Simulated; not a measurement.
# V_N-Sb_Al (0) in a 54-atom cell of AlN (F-43m), part 2 of 2

How does the lattice of AlN (F-43m) respond to V_N-Sb_Al at charge 0, and which states lie at the filling edge? The model is a cell of 54 host atoms with 1 site emptied and Sb put on another atom's site.

Plane-wave PAW DFT, r2SCAN; relaxation and single points of a defect supercell.

So far: Set-up; Relaxation, r2SCAN.

## Step 2: Relaxation, r2SCAN (continued)

Level of this step: plane-wave PAW DFT, r2SCAN; relaxation of all atoms of a defect supercell; PAW set soft_1.

Relaxation path:

| step | energy less that of the first step (eV) | largest force component (eV/Å) |
| --- | --- | --- |
| 1 | 0.0000 | 6.2565 |
| 2 | -2.5377 | 2.1275 |
| 3 | -3.3809 | 0.6991 |
| 4 | -3.4249 | 0.5947 |
| 5 | -3.4955 | 0.2469 |
| 6 | -3.5262 | 0.3487 |
| 7 | -3.7654 | 0.8270 |
| 8 | -3.9077 | 0.5539 |
| 9 | -3.9892 | 0.1630 |
| 10 | -3.9976 | 0.0398 |
| 11 | -3.9984 | 0.0226 |
| 12 | -3.9983 | 0.0203 |
| 13 | -3.9985 | 0.0054 |

Relaxation step 12 was tried and not accepted.

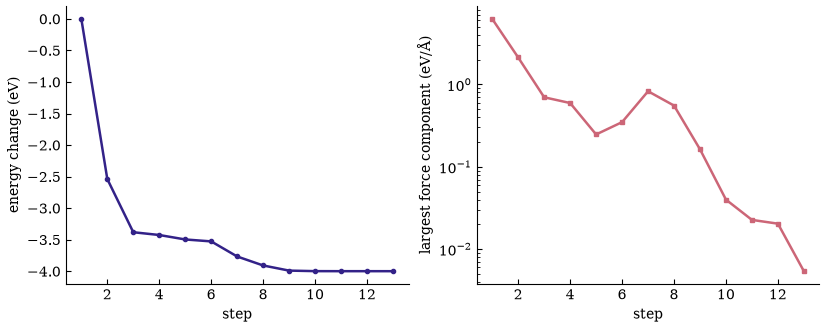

Energy and largest force along the relaxation.

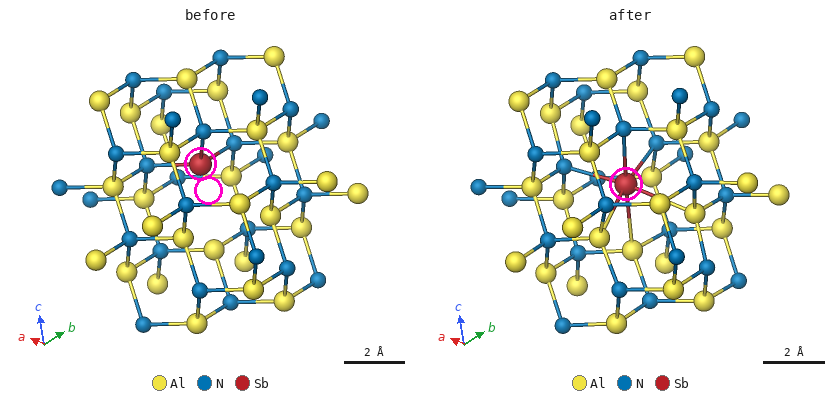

Before and after: the atoms that start within 5 Å of the centre. Sb28, which moves most, is ringed if it is among them. A ring with no atom in it marks the empty centre.

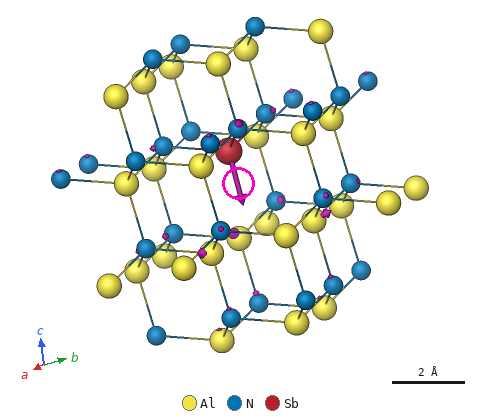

Displacements in the relaxation from the typed sites near the centre, exaggerated, the mean shift taken out; the longest in the cell stands for 0.67 Å. A ring marks the centre wherever it is empty.

The atoms that moved most (Å, from the sites as typed, ahead of the random displacement, the mean shift of all atoms taken out):

| atom | dx | dy | dz | length |
| --- | --- | --- | --- | --- |
| Sb28 | -0.422 | -0.421 | 0.310 | 0.671 |
| Al27 | -0.046 | -0.046 | -0.217 | 0.227 |
| Al44 | -0.030 | 0.161 | 0.059 | 0.174 |
| Al32 | 0.161 | -0.030 | 0.059 | 0.174 |
| N29 | 0.088 | 0.088 | 0.066 | 0.140 |
| N10 | 0.012 | -0.081 | -0.058 | 0.101 |
| N22 | -0.081 | 0.012 | -0.058 | 0.101 |
| N26 | 0.058 | 0.058 | -0.046 | 0.094 |

The largest force component ends at 0.0054 eV/Å, within the tolerance of 0.02 eV/Å. The energy fell by 4.00 eV, counted from the randomly displaced start.

The atoms nearest to the centre after the run:

| atom | distance (Å) |
| --- | --- |
| Sb28 | 0.295 |
| N12 | 2.451 |
| N24 | 2.455 |
| Al32 | 2.481 |
| Al44 | 2.484 |
| Al27 | 2.507 |
| N29 | 2.511 |
| Al34 | 3.244 |
| Al46 | 3.246 |
| Al11 | 3.252 |
| Al23 | 3.253 |
| Al17 | 3.255 |
| Al40 | 3.259 |
| N16 | 3.275 |
| N33 | 3.277 |
| N45 | 3.279 |

## Step 3: Single point on the relaxed structure

Defect states can disperse in a cell of this size, so the energy is taken again at a 2×2×2 shifted mesh, on the relaxed structure. This run also reports how far each state near the gap is spread, and the spin density at the nuclei.

The sampling is now a 2×2×2 shifted mesh.

Contents of q0_M1.point/input.yaml:

```yaml
crystal:
  checkpoint: "../q0_M1.relax.run"
  host: checkpoint
basis:
  ecutwfc: 500
  xc_grid: 2
hamiltonian:
  xc: r2scan
  pseudopotentials: { kind: paw, paw: { folder: soft_1 } }
kpoints:
  mp_grid: { grid: [2, 2, 2], shift: [0.5, 0.5, 0.5] }
magnetization:
  spin_polarized: true
  initial_magnetization: 1
  spin_locking: { lock_magnetization: hard }
scf:
  occupations: { method: fermi_dirac, width: 0.01 }
  max_iter: 60
output:
  forces: true
  eigenvalues: true
  charged_corrections:
    epsilon: 4.64
    static_epsilon: 8.51
    defect_position: [0.375, 0.375, 0.541667]
  eigenstates: { localisation: true }
  populations: true
  efg: {}
checkpoint:
  read: "../q0_M1.relax.run"
  write: "../q0_M1.point.run"
  compress: false
  write_wavefunctions: false
  write_every: 100000
```

Launch:

```bash
> dft run input.yaml --threads 4 --pin off --max-ram 7536MiB --backend cpu --events-out ev --progress --plain --runs-dir out
```

Numbers of over 12 decimals in the logs are rounded to 6 here.

Output:

```text
[...]
crystal.checkpoint: the structure is that of <dir>, a `relax` run, at its step 13: its result, under r2scan at a charge of 0 e; 53 atoms read, 0 with a starting moment; crystal.structure_sha256 for this input is
Sb: output.efg is read without spin–orbit coupling, which moves field gradients at and beside such atoms by some per cent and up to a factor of two; PAW files take it under magnetization.noncollinear and magnetization.spin_orbit
[...]
Crystal: 53 atoms, lattice volume = 563.102 Å³
Basis set: ecut = 500 eV, 14331 PW (Γ), exchange–correlation on 144×144×144 points (8 copies of the dense FFT grid, shifted against one another)
Bands: 165, of which v1, the nominal top of the filled ones, is band 112 counted from 1 (111 counted from 0)
Symmetry: 1 space group operations
[...]
k-points: 4 of 8 (time reversal used)
[...]
Stability of the state it starts from, as read at its close in the collinear treatment: not read, because the mixer in use, unlike msr1, does not test its closes by its own steps (another_mixer); its run was given moments
Starting moments: Σ|m| = 1 μB on 53 of 53 sites; this step starts from the density that it was given
[...]
SCF iter  12: F=-30631.192491 eV  HF=-30631.192491 eV  |F-HF|=3.17e-9  |Δ(HF+E_count)|=   9.77e-9  Δρ=3.89e-7 (↑3.88e-7 ↓3.89e-7)  dr2=2.31e-9  dr2_τ=1.89e-11  dr2_m=1.18e-10  M=1.000 μB ∫|m|=1.176 μB  ethr=2.88e-12  ⟨swp⟩=3.6  Hψ=3455  notcnv=0
SCF 1 converged in 12 iterations: F = -30631.192491 eV  dr2 = 2.31e-9
[...]
this state was not tested for a lower state beside it, because the mixer in use, unlike msr1, does not test its closes by its own steps (another_mixer; see scf.mixing.algorithm and scf.lower_state_search)
SCF converged after 12 iterations
Magnetization: 1.0000 μB (112.0000 up, 111.0000 down)
Absolute magnetization: 1.1817 μB (∫|ρ↑−ρ↓|, with the PAW one-centre terms)
[...]
Per-site moments (μB) at R_I (Å): [(-1.1788908083575274e-5, 0.778987), (0.000789603, 0.776984), (0.00372599, 0.770344), [... 50 left out ...]
Free energy (F): -30631.192491 eV
[...]
Internal energy: -30631.192491 eV  (E = F + TS)
E sigma→0 (E₀):  -30631.192491 eV
Fermi energy:    9.824983 (↑ 9.870985, ↓ 9.824675) eV
[...]
--- Forces (eV/Å), atoms counted from 1 ---
  atom   1  Al     0.04306423     0.04434883     0.04421671
  atom   2  N     -0.02429342    -0.02628316    -0.03225957
  [... 8 atoms left out ...]
  atom  11  Al     0.04286189     0.07008351     0.06955612
  atom  12  N     -0.04056070     0.04621867     0.09582459
  [... 11 atoms left out ...]
  atom  24  N      0.04869643    -0.04642004     0.10021003
  [... 2 atoms left out ...]
  atom  27  Al     0.10470371     0.10207025    -0.04754942
  atom  28  Sb    -0.07245986    -0.08048423    -0.34760996
  atom  29  N     -0.15451258    -0.15602890    -0.04113140
  [... 2 atoms left out ...]
  atom  32  Al    -0.07749196    -0.06141431     0.10624124
  [... 1 atom left out ...]
  atom  34  Al     0.10829984    -0.01557941     0.11158198
  [... 9 atoms left out ...]
  atom  44  Al    -0.06041318    -0.07815455     0.10817761
  [... 1 atom left out ...]
  atom  46  Al    -0.01635899     0.10858944     0.11425274
  [... 7 atoms left out ...]
  max |Σ_I F_I| component: 2.66e-2 eV/Å
--- PAW observables at the nuclei: V_zz in 10²¹ V/m², potentials from the cell's mean, atoms counted from 1 ---
  [... 20 lines on atoms farther from the defect left out ...]
  atom  11  Al V_zz =    -0.442696   η = 0.7016   by run symmetry: allowed
            electrostatic potential = -1231.270811 V   contact ρ = 10108.195954 e/Å³   contact ρ_s (e/Å³): all electrons -0.018901, valence -0.018526
  atom  12  N  V_zz =    +4.163316   η = 0.0187   by run symmetry: allowed
[...]
atom  24  N  V_zz =    +4.159014   η = 0.0186   by run symmetry: allowed
[...]
atom  27  Al V_zz =    +3.217570   η = 0.2086   by run symmetry: allowed
[...]
atom  28  Sb V_zz =   -42.703444   η = 0.2838   by run symmetry: allowed
[...]
atom  29  N  V_zz =    +2.295700   η = 0.1141   by run symmetry: allowed
[...]
atom  32  Al V_zz =    +4.089098   η = 0.2770   by run symmetry: allowed
[...]
atom  34  Al V_zz =    -1.138393   η = 0.3134   by run symmetry: allowed
[...]
atom  44  Al V_zz =    +4.089308   η = 0.2786   by run symmetry: allowed
[...]
atom  46  Al V_zz =    -1.142136   η = 0.3114   by run symmetry: allowed
[...]
--- Band table (eV; the first three rows and the last of 8) ---
[...]
[... further k-points left out ...]
--- Löwdin populations: 53 sites ---
  site symbol       q [e]    m [muB]
     0     Al      1.8848    -0.0001
     1      N      6.0505     0.0009
  [... 8 atoms left out ...]
    10     Al      1.8998    -0.0012
    11      N      6.0013     0.0984
  [... 11 atoms left out ...]
    23      N      6.0016     0.0994
  [... 2 atoms left out ...]
    26     Al      2.1655     0.0092
    27     Sb     14.1508     0.2748
    28      N      6.0406     0.0087
  [... 2 atoms left out ...]
    31     Al      2.1149     0.1290
  [... 1 atom left out ...]
    33     Al      1.8973     0.0024
  [... 9 atoms left out ...]
    43     Al      2.1150     0.1277
  [... 1 atom left out ...]
    45     Al      1.8973     0.0024
  [... 7 atoms left out ...]
  spilling = 0.007995 (of n_electrons = 223.000000)
```

Wall time 87 s (4 threads of Intel Xeon Platinum 8223CL at 3.00GHz (Skylake/Cascade Lake), shared host); peak memory 3 GiB.

The column dr2 measures how far the density is from self-consistency, as an energy; F and HF (Harris–Foulkes) agree once it is small.

Under r2SCAN at a 2×2×2 shifted mesh the largest force component on this structure is 0.35 eV/Å, so it isn't at rest in these settings.

From eigenstates.tsv, first k-point; energies on the run's zero. The participation number counts the atoms that a state is spread over, of 53; bands count from 0.

| spin | band | energy (eV) | occupation | participation | largest share on | share |
| --- | --- | --- | --- | --- | --- | --- |
| down | 105 | 6.614 | 1.00 | 28.5 | N29 | 0.07 |
| down | 106 | 6.694 | 1.00 | 20.4 | N12 | 0.10 |
| down | 107 | 6.724 | 1.00 | 13.0 | N29 | 0.22 |
| down | 108 | 6.832 | 1.00 | 25.7 | N29 | 0.10 |
| down | 109 | 6.891 | 1.00 | 21.4 | N29 | 0.08 |
| down | 110 | 9.535 | 1.00 | 8.7 | Sb28 | 0.26 |
| down | 111 | 10.573 | 0.00 | 8.3 | Sb28 | 0.28 |
| down | 112 | 11.047 | 0.00 | 11.1 | Sb28 | 0.20 |
| down | 113 | 11.980 | 0.00 | 43.7 | Al44 | 0.04 |
| down | 114 | 12.099 | 0.00 | 45.5 | Al3 | 0.04 |
| down | 115 | 12.149 | 0.00 | 47.6 | Al27 | 0.04 |
| up | 106 | 6.652 | 1.00 | 22.3 | N53 | 0.10 |
| up | 107 | 6.692 | 1.00 | 12.4 | N29 | 0.23 |
| up | 108 | 6.821 | 1.00 | 26.4 | N29 | 0.08 |
| up | 109 | 6.861 | 1.00 | 23.0 | N29 | 0.08 |
| up | 110 | 9.375 | 1.00 | 8.7 | Sb28 | 0.25 |
| up | 111 | 9.545 | 1.00 | 8.6 | Sb28 | 0.26 |
| up | 112 | 10.815 | 0.00 | 10.8 | Sb28 | 0.20 |
| up | 113 | 11.966 | 0.00 | 43.5 | Al44 | 0.04 |
| up | 114 | 12.036 | 0.00 | 45.2 | Al32 | 0.04 |
| up | 115 | 12.142 | 0.00 | 47.5 | Al27 | 0.04 |
| up | 116 | 12.530 | 0.00 | 49.7 | Sb28 | 0.03 |

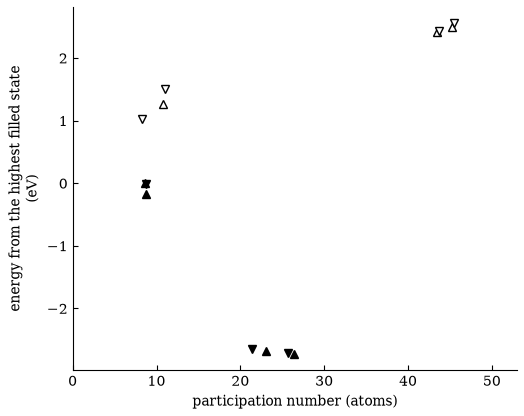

States next to the filling edge at the first k-point: energy against spread. Filled marks are occupied, open marks empty; triangles up and down are the spins.

Under r2SCAN at the first k-point of a 2×2×2 shifted mesh, the highest filled state is spin up, spread over 9 of 53 atoms, and the lowest empty one, 1.03 eV above it, is spin down, spread over 8 of 53 atoms.

Löwdin populations of the atoms near the centre, and their excess over far atoms of the same element, which can also hold differences between inequivalent host sites (the log counts sites from 0):

| atom | distance from the centre (Å) | electrons | excess |
| --- | --- | --- | --- |
| Sb28 | 0.29 | 14.151 | - |
| N12 | 2.45 | 6.001 | -0.048 |
| N24 | 2.45 | 6.002 | -0.048 |
| Al32 | 2.48 | 2.115 | 0.227 |
| Al44 | 2.48 | 2.115 | 0.227 |
| Al27 | 2.51 | 2.166 | 0.278 |
| N29 | 2.51 | 6.041 | -0.009 |
| Al34 | 3.24 | 1.897 | 0.009 |

The largest moments in the atoms' spheres: N24 0.07, N12 0.07, Sb28 0.07, N16 0.05, N39 0.05, N33 0.02 μB.

Contact couplings A = (2/3) μ0 ge μB gN μN ρs / (2S h), for each element's most abundant magnetic isotope:

| atom | isotope | distance from the centre (Å) | contact spin density (e/Å³) | A (MHz) |
| --- | --- | --- | --- | --- |
| Sb28 | 121Sb | 0.29 | -1.60 | -254.6 |
| Al32 | 27Al | 2.48 | 0.709 | 122.4 |
| Al44 | 27Al | 2.48 | 0.701 | 121.0 |
| Al3 | 27Al | 4.98 | 0.158 | 27.3 |
| N24 | 14N | 2.45 | 0.570 | 27.3 |
| N12 | 14N | 2.45 | 0.565 | 27.1 |
| N16 | 14N | 3.28 | 0.369 | 17.7 |
| N39 | 14N | 3.28 | 0.369 | 17.7 |
| Al19 | 27Al | 3.88 | 0.0610 | 10.5 |
| Al7 | 27Al | 3.88 | 0.0604 | 10.4 |

From the caveats of place-levels on the r2SCAN run of this state at a 2×2×2 shifted mesh, each cut to its opening words:

- charge 0 (1 μB): its sublattices stand up to 0.0106 Å off the host's, which by the two runs' forces adds about +0.02 eV to its energy against the host's, and moves the band [...]
- charge 0 (1 μB): its displacements don't fall off away from the defect: farther atoms stand 0.03 Å off the host's places
- charge 0 (1 μB): flagged: stability check not made

## Step 4: Summary of results

| Quantity | Value |
| --- | --- |
| charge | 0 |
| total moment | 1.00 μB, locked in the input |
| energy gained in the first finished relaxation of this state as set up | 4.00 eV, from the randomly displaced start |
| largest displacement from the ideal sites | 0.67 Å |
| atoms nearest to the centre | Sb 0.29, N 2.45, N 2.45, Al 2.48, Al 2.48, Al 2.51, N 2.51 Å |
| highest filled state at the first k-point | spin up, spread over 9 of 53 atoms |
| lowest empty state at the first k-point | 1.03 eV above it, spin down, spread over 8 of 53 atoms |

At charge 0 the cell relaxes by 4.00 eV from its start (a figure that depends in part on that start) in its first finished relaxation; after the last one (r2SCAN) atoms stand up to 0.67 Å from the ideal sites; at the first k-point the highest filled state is spread over 9 of 53 atoms and the lowest empty one lies 1.03 eV above it. place-levels (r2SCAN) holds charge 0 at 1 μB, and puts (+1/0) at 2.75 eV and (0/−1) at 3.17 eV above the valence top, with a gap of 3.92 eV. The energy fell by 3.999 eV from the randomly displaced start; against the sites as typed, Sb28 ends farthest off, by 0.67 Å, once the mean shift is taken out. Limits: r2SCAN makes the gap too small and tends to spread out bound carriers; spin–orbit coupling, which can matter with heavy atoms, is left out; force components of up to 0.35 eV/Å remain in a run at the final settings.

[Logs are printed without paths, hosts, clocks, repeated set-up lines and the standing remarks that a program may print on its own settings, such as how far it seeks lower states.]

[Hosts, paths, dates, database ids (printed as entryN), source tags and the programs' standing remarks are cut or masked in the printed files.]

[A defect's name tells the site on which it was built; relaxed atoms can leave that site.]

[For some hosts the program warned that the k-mesh of the response run may be too coarse for force constants and the static dielectric constant; such warnings are not shown here.]
